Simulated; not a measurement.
**A failed many-body run on BN (P6_3/mmc)**

A first try at the G0W0 gap of BN (P6_3/mmc), what the program said, and an input that works.

Calculated with an electronic-structure code; G0W0 on PBE, plane waves, PAW.

The database entry behind the starting cell differs from later determinations by our own check (about 0.3 % short, minor phase), so it need not match the best structure at ambient conditions.

## (1) The structure

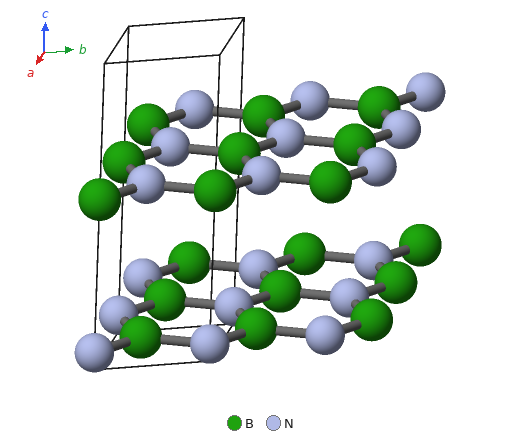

The cell as given, slightly off an axis (boron green, nitrogen light blue). 3×3×1 cells are drawn.

The cell and positions come from the Crystallography Open Database and are kept as given unless a step says otherwise. The default PAW set here is soft_2. Its files were made with PBE.

## (2) First try

File input.yaml:

```yaml
crystal:
  lattice:
    - [2.49824, 0.0, 0.0]
    - [-1.24912, 2.1635393048, 0.0]
    - [0.0, 0.0, 6.6357]
  atoms:
    - { symbol: B, position: [0.3333333333, 0.6666666667, 0.25] }
    - { symbol: B, position: [0.6666666667, 0.3333333333, 0.75] }
    - { symbol: "N", position: [0.3333333333, 0.6666666667, 0.75] }
    - { symbol: "N", position: [0.6666666667, 0.3333333333, 0.25] }
kpoints:
  mp_grid: { grid: [2, 2, 2] }
hamiltonian:
  xc: pbe
scf:
  occupations: { method: fixed }
gw:
  n_empty_bands: 58
  ecut_chi: 80
  qp_bands: [v2, c2]
  qp_kpoints: band_edges
  screening: { model: contour_deformation }
```

On the command line:

```bash
$ dft run input.yaml --threads 2 --pin off --max-ram 92160MiB --backend cuda --events-out ev --progress --plain --runs-dir out --devices 1 --max-vram 13GiB  # rebuilt from the run's record
```

Numbers of over 12 decimals in the logs are rounded to 6 here.

What it wrote:

```text
GPUs: using 1 of 1 available (devices: 1).
Engine: dft, x86_64-unknown-linux-gnu
Pseudopotentials: kind: paw
Pseudopotential: B, paw, valence charge 3, recommended cutoff 420 eV (normal), B.paw
Pseudopotential: N, paw, valence charge 5, recommended cutoff 420 eV (normal), N.paw
Functional definition: PBE
  parameter kappa = 0.804
  parameter beta = 0.066725
  exchange = pbe_x(kappa = kappa, mu = beta*pi^2/3)
  correlation = pbe_c(beta = beta)
device memory: the entry about to start is reckoned to put 0.5 GiB on a device that reports 54.5 GiB free (of which the cap on the GPU budget leaves the run 13.0 GiB)
GPU FFT provider: cuFFT
GPU libraries: cuBLAS 13.8.2, cuFFT 12.4.0, cuSOLVER 12.3.4
Crystal: 4 atoms, lattice volume = 35.866 Å³
Basis set: ecut = 420 eV, 689 PW (Γ)
Bands: 12, of which v1, the nominal top of the filled ones, is band 8 counted from 1 (7 counted from 0)
Symmetry: 24 space group operations
Space group: P63/mmc (ITA 194), of the structure as read, at distance tolerance 3.3e-5 Å
k-points: 4 of 8
Non-local potential: B, projectors of the file, l = 0: 2, l = 1: 2, l = 2: 1
Non-local potential: N, projectors of the file, l = 0: 2, l = 1: 2, l = 2: 1
PAW form: soft (Blöchl's): semilocal exchange-correlation on the pseudo side does not see the compensation charge
PAW one-centre angular grid: B, 110 points (default); XC on 64 Gauss nodes
PAW one-centre angular grid: N, 110 points (default); XC on 64 Gauss nodes
Initial density: superposition of atomic densities (neutral atoms: chi_scale 0, normalization atom), corrected by the library's trained network
Initial wavefunctions: pseudopotential atomic-orbital guess
GPU buffer pool allocated for 14580 grid points (all kernels)
GPU transforms: local potential and band sums: pruned to the plane-wave sphere, on 18×18×45
Functional: x = pbe(κ = 0.804, μ = 0.219515), c = pbe(β = 0.066725)
SCF iter   1: F=—  HF=-1081.813171 eV  |F-HF|=—  |Δ(HF+E_count)|=         —  Δρ=2.75e-2  dr2=2.42e-1  ethr=1.77e-3  ⟨swp⟩=5.0  Hψ=244  notcnv=0  defer=7
preconditioner: auto → none  [insulator: Δε(μ)=4.724 eV  Ē_g=14.910 eV  n_scr=4 (ndim 8)  ℏωp=24.8 eV  f_vac=0.022  ε∞_Penn≈3.8]
SCF iter   2: F=—  HF=-1081.750520 eV  |F-HF|=—  |Δ(HF+E_count)|=   6.27e-2  Δρ=1.11e-2  dr2=2.46e-2  ethr=1.51e-3  ⟨swp⟩=2.5  Hψ=112  notcnv=0  defer=8
SCF iter   3: F=—  HF=-1081.745536 eV  |F-HF|=—  |Δ(HF+E_count)|=   4.98e-3  Δρ=3.78e-3  dr2=2.30e-3  ethr=1.54e-4  ⟨swp⟩=2.0  Hψ=81  notcnv=0  defer=8
SCF iter   4: F=—  HF=-1081.746445 eV  |F-HF|=—  |Δ(HF+E_count)|=   9.10e-4  Δρ=3.35e-4  dr2=1.87e-5  ethr=1.44e-5  ⟨swp⟩=2.2  Hψ=78  notcnv=0  defer=8
SCF iter   5: F=—  HF=-1081.746468 eV  |F-HF|=—  |Δ(HF+E_count)|=   2.25e-5  Δρ=5.16e-5  dr2=3.57e-7  ethr=1.17e-7  ⟨swp⟩=2.2  Hψ=72  notcnv=0  defer=4
SCF iter   6: F=-1081.746468 eV  HF=-1081.746468 eV  |F-HF|=1.72e-9  |Δ(HF+E_count)|=   5.09e-7  Δρ=5.09e-6  dr2=5.15e-9  ethr=6.25e-10  ⟨swp⟩=4.8  Hψ=202  notcnv=0
SCF 1 converged in 6 iterations: F = -1081.746468 eV  dr2 = 5.15e-9
[...]
device memory: the entry about to start is reckoned to put 0.7 GiB on a device that reports 54.5 GiB free (of which the cap on the GPU budget leaves the run 13.0 GiB)
NSCF: frozen V_eff on 4 k-points
[...]
device memory: the entry about to start is reckoned to put 0.8 GiB on a device that reports 54.5 GiB free (of which the cap on the GPU budget leaves the run 13.0 GiB)
NSCF: frozen V_eff on 4 k-points
G₀W₀ screening: q 1/4
[... further progress lines ...]
device memory: the entry about to start is reckoned to put 0.3 GiB on a device that reports 54.4 GiB free (of which the cap on the GPU budget leaves the run 13.0 GiB)
NSCF: frozen V_eff on 1 k-points
device memory: the entry about to start is reckoned to put 0.3 GiB on a device that reports 54.4 GiB free (of which the cap on the GPU budget leaves the run 13.0 GiB)
NSCF: frozen V_eff on 1 k-points
SCF converged after 6 iterations
Free energy (F): -1081.746468 eV
Harris-Foulkes:  -1081.746468 eV  (|F-HF|=1.72e-9)
Internal energy: -1081.746468 eV  (E = F + TS)
E sigma→0 (E₀):  -1081.746468 eV
Fermi energy:    4.735167 eV
--- Per-component energies (eV) ---
  E_band       = -29.145268
  E_kinetic    = 376.236450
  E_local      = -702.155655  (includes V_loc(G=0)·N_el)
  E_nonlocal   = 114.115914
  E_hartree    = 229.207455
  E_xc         = -184.594183
  E_vxc        = -229.006892  (∫ρ·V_xc dr)
  E_paw        = -414.625446  (= ΣΔE_a)
  E_vpaw       = -46.749010  (= ΣTr[D̂ρ^β])
  E_aug_tail   = 0.000207  (compensation charges beyond the density's cutoff)
  E_ewald      = -499.931209
  E_smearing   = -0.000000  (= −TS)
  E_closure    = -0.000000  (closes the sum)
  Σ components = -1081.746468   (vs F -1081.746468, Δ=0.00e0)
--- Band table (eV) ---
  k-point 0: bands = [... 4 lower, 3.8758, 3.8758, 3.9151, 3.9151, 10.1637, 15.4910, 16.5942, 16.5942]
  k-point 1: bands = [... 4 lower, 3.8950, 3.8950, 3.8950, 3.8950, 12.6328, 12.6328, 16.6570, 16.6570]
  k-point 2: bands = [... 4 lower, 0.9824, 1.0500, 3.6417, 4.7352, 9.1625, 10.6253, 14.5641, 15.0159]
  k-point 3: bands = [... 4 lower, 1.0156, 1.0156, 4.2051, 4.2051, 9.6603, 9.6603, 14.9748, 14.9748]
--- G₀W₀: contour deformation, 5 samples at zero and on the imaginary axis and 1 off it, 8 q-points, 58 empty bands' worth ---
  eigenvalues of the whole cell's RPA ε∞ on this k-mesh (on a slab, of 1 + 4πα/V) = 2.6596, 9.4775, 9.4775; static W/v taken at q = 0 is -0.367810
  bands read: the sum over 66 bands ends inside a degenerate multiplet in 1 slot, whose members it reads at an even weight; the widest, k=0: bands 66 to 67 (counted from 1) at 1/2 each
  gw.qp_kpoints: band_edges: 4 of 4 stored k-points solved, in 1 pass; an edge of the gap read off the rows below is read off those points alone
    ik  band        ε_KS         Σx   Σc(E_QP)       V_xc       Z   E_QP_lin       E_QP  E_QP is
     0     7      3.9151   -24.7327     4.8976   -19.2376  0.7652     3.3119     3.3176  root
     0     8      3.9151   -24.7327     4.8976   -19.2376  0.7652     3.3119     3.3176  root
     0     9     10.1637    -5.1323    -4.2612    -9.0182  0.8331     9.7894     9.7885  root
     0    10     15.4910    -7.9961    -5.7339   -14.3181  0.6967    16.0932    16.0791  root
     1     7      3.8950   -24.7178     4.9036   -19.2134  0.7648     3.2883     3.2942  root
     1     8      3.8950   -24.7178     4.9036   -19.2134  0.7648     3.2883     3.2942  root
     1     9     12.6328    -6.4131    -4.7776   -11.2494  0.7845    12.6915    12.6914  root
     1    10     12.6328    -6.4131    -4.7776   -11.2494  0.7845    12.6915    12.6914  root
     2     7      3.6417   -19.7047     4.0139   -15.1217  0.7533     3.0663     3.0727  root
     2     8      4.7352   -21.0401     3.8127   -16.8808  0.7707     4.3871     4.3886  root
     2     9      9.1625    -5.0951    -5.0894   -10.6254  0.7980     9.6057     9.6034  root
     2    10     10.6253    -7.1171    -5.2461   -13.1559  0.7662    11.4316    11.4179  root
     3     7      4.2051   -20.3677     3.8915   -16.0081  0.7633     3.7336     3.7370  root
     3     8      4.2051   -20.3677     3.8915   -16.0081  0.7633     3.7336     3.7370  root
     3     9      9.6603    -5.8685    -5.0189   -11.4320  0.7907    10.2089    10.2049  root
     3    10      9.6603    -5.8685    -5.0189   -11.4320  0.7907    10.2089    10.2049  root
```

Elapsed: 2.6 s, on 1 × NVIDIA H100 80GB HBM3 (shared by 6 runs) with 2 threads of AMD EPYC 7R13 (Zen 3), shared host; peak memory 1 GiB; 2.6 s of CPU time.

In the SCF lines HF is the Harris–Foulkes energy and dr2 the Hartree energy of the density residual, in eV; the loop may stop once dr2 is under the threshold and the program's other checks hold. Hψ counts applications of the Hamiltonian.

**What went wrong?**

The run ended normally, though the input holds a fault or crude settings.

The fault: G0W0 on a mesh far too coarse. So few points can't sample the density or the screening, and the band edges may lie elsewhere in the zone.

It printed a gap of 5.21 eV, which is an artefact of the settings.

## (3) A better input

Now the one-shot GW correction: screening in the RPA, then the self-energy of the levels asked for.

input.yaml: that of step 2 with these lines changed.

```diff
@@ -11,3 +11,3 @@
 kpoints:
-  mp_grid: { grid: [2, 2, 2] }
+  mp_grid: { grid: [9, 9, 2] }
 hamiltonian:
@@ -17,4 +17,4 @@
 gw:
-  n_empty_bands: 58
-  ecut_chi: 80
+  n_empty_bands: 107
+  ecut_chi: 120
   qp_bands: [v2, c2]
```

What it wrote:

```text
GPUs: using 1 of 1 available (devices: 1).
[...]
GPU FFT provider: cuFFT
GPU libraries: cuBLAS 13.8.2, cuFFT 12.4.0, cuSOLVER 12.3.4
Crystal: 4 atoms, lattice volume = 35.866 Å³
Basis set: ecut = 420 eV, 689 PW (Γ)
Bands: 12, of which v1, the nominal top of the filled ones, is band 8 counted from 1 (7 counted from 0)
[... 1 set-up line as in the run before ...]
[...]
k-points: 24 of 162
[...]
GPU buffer pool allocated for 14580 grid points (all kernels)
[...]
SCF iter   1: F=—  HF=-1084.799649 eV  |F-HF|=—  |Δ(HF+E_count)|=         —  Δρ=1.45e-3  dr2=1.94e-4  ethr=1.77e-3  ⟨swp⟩=5.0  Hψ=1591  notcnv=0  defer=43
[...]
SCF iter   6: F=-1084.801081 eV  HF=-1084.801081 eV  |F-HF|=2.02e-10  |Δ(HF+E_count)|=   1.04e-8  Δρ=6.21e-7  dr2=7.94e-11  ethr=2.50e-11  ⟨swp⟩=4.3  Hψ=1302  notcnv=0
SCF 1 converged in 6 iterations: F = -1084.801081 eV  dr2 = 7.94e-11
[...]
0     7      3.5102   -23.6743     3.4540   -19.2429  0.7956     2.5227     2.5328  root
     0     8      3.5102   -23.6743     3.4540   -19.2429  0.7956     2.5227     2.5328  root
     0     9     10.0616    -4.9461    -3.9388    -9.1704  0.8390    10.3479    10.3472  root
     0    10     15.1430    -7.8256    -5.4994   -14.3929  0.7589    16.2398    16.2109  root
     1     7      3.4911   -23.6605     3.4593   -19.2203  0.7955     2.4999     2.5101  root
     1     8      3.4911   -23.6605     3.4593   -19.2203  0.7955     2.4999     2.5101  root
     1     9     12.4367    -6.3642    -4.4106   -11.4058  0.8146    13.0725    13.0677  root
     1    10     12.4367    -6.3642    -4.4106   -11.4058  0.8146    13.0725    13.0677  root
[...]
23     7      4.7935   -20.6259     2.6299   -17.2111  0.7851     4.0020     4.0086  root
    23     8      4.7935   -20.6259     2.6299   -17.2111  0.7851     4.0020     4.0086  root
    23     9      9.4569    -6.1903    -4.5527   -11.5679  0.8106    10.2888    10.2818  root
    23    10      9.4569    -6.1903    -4.5527   -11.5679  0.8106    10.2888    10.2818  root
[key lines of the parts left out:]
SCF converged after 6 iterations
Free energy (F): -1084.801081 eV
Fermi energy:    4.793511 eV
```

The job ended after 12 s (1 × NVIDIA H100 80GB HBM3 (shared by 6 runs) with 2 threads; peak memory 1.1 GiB; 17 s of CPU time).

This step gave:

* bands summed: 115
* RPA ε∞ on this mesh (eigenvalues): 2.533, 4.558, 4.558
* plane waves in the screening matrix: 107
* q-points in the mesh: 162
* G0W0 gap on the mesh: 5.919 eV
* k of the valence top: 0.3333, 0.3333, -0.5
* k of the conduction bottom: 0.1111, 0.4444, 0
* starting gap on the mesh: 4.413 eV
* Z at the valence top: 0.7851
* Z at the conduction bottom: 0.8185
* least direct G0W0 gap on the computed points: 6.258 eV

The gap on the mesh goes from 4.41 eV to 5.92 eV, a correction of +1.51 eV. Between the two edge states, bare exchange in place of the xc potential would open the gap by 8.50 eV, and correlation takes back 6.99 eV.

## (4) Summary of results

* first try: converged after 2.6 s
* better run: G0W0 gap on the mesh 5.92 eV (9×9×2 mesh, 107 empty bands, screening to 120 eV)

The second run differs in: mesh, empty bands and screening cutoff (eV). Bands and cutoff are finite, so the gap is not at the basis limit. The miss can reach some tenths of an eV and take either sign; the mesh is an error of its own. The 9×9×2 mesh is coarse for this cell (its supercell is 13 Å along the shortest edge). The RPA ε∞ on it, from the PBE start, is 2.53 and 4.56; such meshes misread the long-range screening, most where the gap is narrow.

[Paths, hosts, dates, memory and timing lines, banners, echoed tables and standing remarks are left out of the program output.]

[Logs are printed without paths, hosts, clocks, repeated set-up lines and the standing remarks that a program may print on its own settings, such as how far it seeks lower states.]

[Runs of the session that timed out or met a known fault of the program may be left out.]

[Cells called generated may have been cut or substituted from an entry of the Crystallography Open Database or the Materials Project.]

[Hosts, paths, dates, database ids (printed as entryN), source tags and the programs' standing remarks are cut or masked in the printed files.]
